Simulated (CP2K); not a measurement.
# C4H4 (SMILES C#CC=C): PM6

Aim: the energy change on altering one bond length of C4H4 at PM6, from 2 runs. 

The results are computed with CP2K 2026.2.

**What was measured.**

From NIST CCCBDB, for the gas: dipole moment 0.22 D.

The runs below are set against these values where they give the same quantity.

## 1. The structure to begin with

The species is C4H4 (8 atoms), meant as a singlet with charge 0. As SMILES, `C#CC=C`. The shape is that of a PBE0-D4/def2-TZVP optimisation.

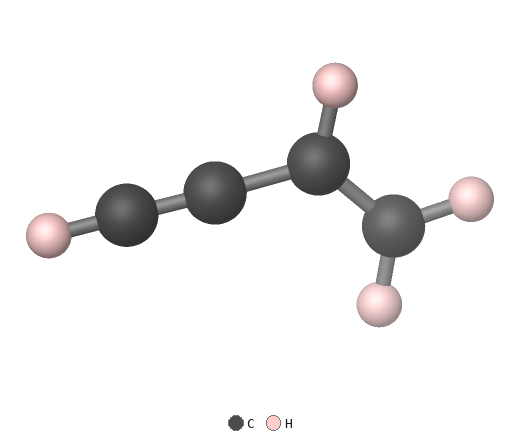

Viewed from a chosen angle; carbon dark grey, hydrogen pink.

## 2. The energy at PM6

The input, molecule.xyz:

```xyz
8

C     -1.091410     1.580200    -0.894340
C     -0.344360     0.836000    -0.315100
C      0.557310    -0.009980     0.378930
C      0.447630    -1.336260     0.433930
H     -1.757270     2.231190    -1.409380
H      1.379720     0.485740     0.888310
H      1.169620    -1.929270     0.981270
H     -0.361240    -1.857610    -0.063610
```

The input, gas.inp:

```
&GLOBAL
  PROJECT gas
  RUN_TYPE ENERGY
  PRINT_LEVEL MEDIUM
&END GLOBAL

&FORCE_EVAL
  METHOD QS
  &DFT
    CHARGE 0
    MULTIPLICITY 1
    &QS
      METHOD PM6
      EPS_DEFAULT 1.0E-10
      &SE
        &COULOMB
          CUTOFF [angstrom] 50
          RC_RANGE [angstrom] 0
        &END COULOMB
        &EXCHANGE
          CUTOFF [angstrom] 50
          RC_RANGE [angstrom] 0
        &END EXCHANGE
      &END SE
    &END QS
    &POISSON
      PERIODIC NONE
      POISSON_SOLVER ANALYTIC
    &END POISSON
    &SCF
      SCF_GUESS ATOMIC
      EPS_SCF 1.0E-07
      MAX_SCF 100
      &DIAGONALIZATION
        ALGORITHM STANDARD
      &END DIAGONALIZATION
      &MIXING
        METHOD DIRECT_P_MIXING
        ALPHA 0.4
      &END MIXING
    &END SCF
    &PRINT
      &MOMENTS
        PERIODIC F
        REFERENCE COM
        MAX_MOMENT 1
      &END MOMENTS
      &MO ON
        ENERGIES T
        OCCUPATION_NUMBERS T
        NDIGITS 6
        &EACH
          QS_SCF 0
        &END EACH
        ADD_LAST NUMERIC
      &END MO
      &HIRSHFELD OFF
      &END HIRSHFELD
    &END PRINT
  &END DFT
  &SUBSYS
    &CELL
      ABC [angstrom] 19.1 20.2 18.4
      PERIODIC NONE
    &END CELL
    &TOPOLOGY
      COORD_FILE_NAME molecule.xyz
      COORD_FILE_FORMAT XYZ
      &CENTER_COORDINATES
      &END CENTER_COORDINATES
    &END TOPOLOGY
  &END SUBSYS
&END FORCE_EVAL
```

Started as:

```
$ OMP_NUM_THREADS=1 cp2k.psmp gas.inp > gas.out
```

The log of the run:

```text
CP2K| version string:                                       CP2K version 2026.2
[...]
 GLOBAL| Method name                                                        CP2K
[...]
 GLOBAL| Run type                                                         ENERGY
[...]
                             - Atoms:                                          8
[...]
                             - Spherical basis functions:                     20
[...]
 Number of electrons:                                                         20
[...]
     1 P_Mix/Diag. 0.40E+00    0.0     0.68639049       -13.8877609125 -1.39E+01
[...]
    20 DIIS/Diag.  0.40E-07    0.0     0.00000006       -19.9165313534 -6.04E-14
  *** SCF run converged in    20 steps ***
  Core-core repulsion energy [eV]:                           1093.43620740471238
  Core Hamiltonian energy [eV]:                              -861.98483048192691
  Two-electron integral energy [eV]:                        -1546.81551334436108
  Electronic energy [eV]:                                   -1635.39258715410733
  Total energy [eV]:                                         -541.95637974939496
  Atomic reference energy [eV]:                               544.47354226564255
  Heat of formation [kcal/mol]:                                58.04715120565521
[...]
 SE_DIPOLE| Moment [Debye]         -0.27392649       0.29625846      -0.21474064
 SE_DIPOLE| Derivative [a.u.]       0.00000000       0.00000000       0.00000000
 ENERGY| Total FORCE_EVAL ( QS ) energy [hartree]            -19.916531353432667
[...]
```

Wall time 0.28 s (1 thread of Arm Neoverse V1, shared host).

## 3. The distorted shape, same level

The input, molecule.xyz:

```xyz
8

C     -0.991517     1.482537    -0.817073
C     -0.244467     0.738337    -0.237833
C      0.657203    -0.107643     0.456197
C      0.547523    -1.433923     0.511197
H     -1.757270     2.231190    -1.409380
H      1.479613     0.388077     0.965577
H      1.269513    -2.026933     1.058537
H     -0.261347    -1.955273     0.013657
```

The input, molecule.inp:

```
&GLOBAL
 PROJECT_NAME molecule
 RUN_TYPE ENERGY
 PRINT_LEVEL MEDIUM
&END GLOBAL
&FORCE_EVAL
 METHOD Quickstep
 &DFT
  CHARGE 0
  MULTIPLICITY 1
  # Quickstep
  &QS
   METHOD PM6
   EPS_DEFAULT 1.0E-10
   &SE
    &COULOMB
     CUTOFF [angstrom] 50
     RC_RANGE [angstrom] 0
    &END COULOMB
    &EXCHANGE
     CUTOFF [angstrom] 50
     RC_RANGE [angstrom] 0
    &END EXCHANGE
   &END SE
  &END QS
  # isolated system
  &POISSON
   PERIODIC NONE
   POISSON_SOLVER ANALYTIC
  &END POISSON
  # self-consistent field
  &SCF
   SCF_GUESS ATOMIC
   EPS_SCF 1.0E-07
   MAX_SCF 100
   &DIAGONALIZATION
    ALGORITHM STANDARD
   &END DIAGONALIZATION
   &MIXING
    METHOD DIRECT_P_MIXING
    ALPHA 0.4
   &END MIXING
  &END SCF
  &PRINT
   &MOMENTS
    PERIODIC F
    REFERENCE COM
    MAX_MOMENT 1
   &END MOMENTS
   &MO ON
    ENERGIES T
    OCCUPATION_NUMBERS T
    NDIGITS 6
    &EACH
     QS_SCF 0
    &END EACH
    ADD_LAST NUMERIC
   &END MO
   &HIRSHFELD OFF
   &END HIRSHFELD
  &END PRINT
 &END DFT
 &SUBSYS
  # vacuum box
  &CELL
   ABC [angstrom] 19.2 20.3 18.5
   PERIODIC NONE
  &END CELL
  &TOPOLOGY
   COORD_FILE_NAME molecule.xyz
   COORD_FILE_FORMAT XYZ
   &CENTER_COORDINATES
   &END CENTER_COORDINATES
  &END TOPOLOGY
 &END SUBSYS
&END FORCE_EVAL
```

Started as:

```
$ OMP_NUM_THREADS=1 cp2k.psmp -i molecule.inp -o molecule.out
```

The log of the run:

```text
CP2K| version string:                                       CP2K version 2026.2
[...]
 GLOBAL| Method name                                                        CP2K
[...]
 GLOBAL| Run type                                                         ENERGY
[...]
                             - Atoms:                                          8
[...]
                             - Spherical basis functions:                     20
[...]
 Number of electrons:                                                         20
[...]
     1 P_Mix/Diag. 0.40E+00    0.0     0.68646927       -13.9590890801 -1.40E+01
[...]
    19 DIIS/Diag.  0.43E-07    0.0     0.00000005       -19.9010092969 -3.55E-14
  *** SCF run converged in    19 steps ***
  Core-core repulsion energy [eV]:                           1086.13328096559076
  Core Hamiltonian energy [eV]:                              -861.00536704455874
  Two-electron integral energy [eV]:                        -1533.32383406588110
  Electronic energy [eV]:                                   -1627.66728407749929
  Total energy [eV]:                                         -541.53400311190865
  Atomic reference energy [eV]:                               544.47354226564255
  Heat of formation [kcal/mol]:                                67.78738862920393
[...]
 SE_DIPOLE| Moment [Debye]         -0.01777242       0.00293475      -0.01241838
 SE_DIPOLE| Derivative [a.u.]       0.00000000       0.00000000       0.00000000
 ENERGY| Total FORCE_EVAL ( QS ) energy [hartree]            -19.901009296939218
[...]
```

Wall time 0.26 s (1 thread of Arm Neoverse V1, shared host).

## 4. Outcome

At PM6:

| quantity | value |
| --- | --- |
| first shape: total energy | -19.91653 Eh |
| first shape: dipole moment | 0.46 D |
| first shape: HOMO energy | -10.04 eV |
| first shape: heat of formation | 58.0 kcal/mol |
| distorted shape: total energy | -19.90101 Eh |
| distorted shape: dipole moment | 0.02 D |
| distorted shape: HOMO energy | -9.93 eV |
| distorted shape: heat of formation | 67.8 kcal/mol |
| energy change with the C1–H5 bond stretched from 1.064 to 1.224 Å | 0.422 eV |

**Reading.** With the C1–H5 bond stretched from 1.064 to 1.224 Å the energy rises by 0.42 eV (40.8 kJ/mol). The first shape isn't relaxed at this level, so the change isn't measured from a minimum. Experiment gives 0.22 D for the dipole moment (NIST CCCBDB), so the computed value is 0.24 D (108 %) too high.
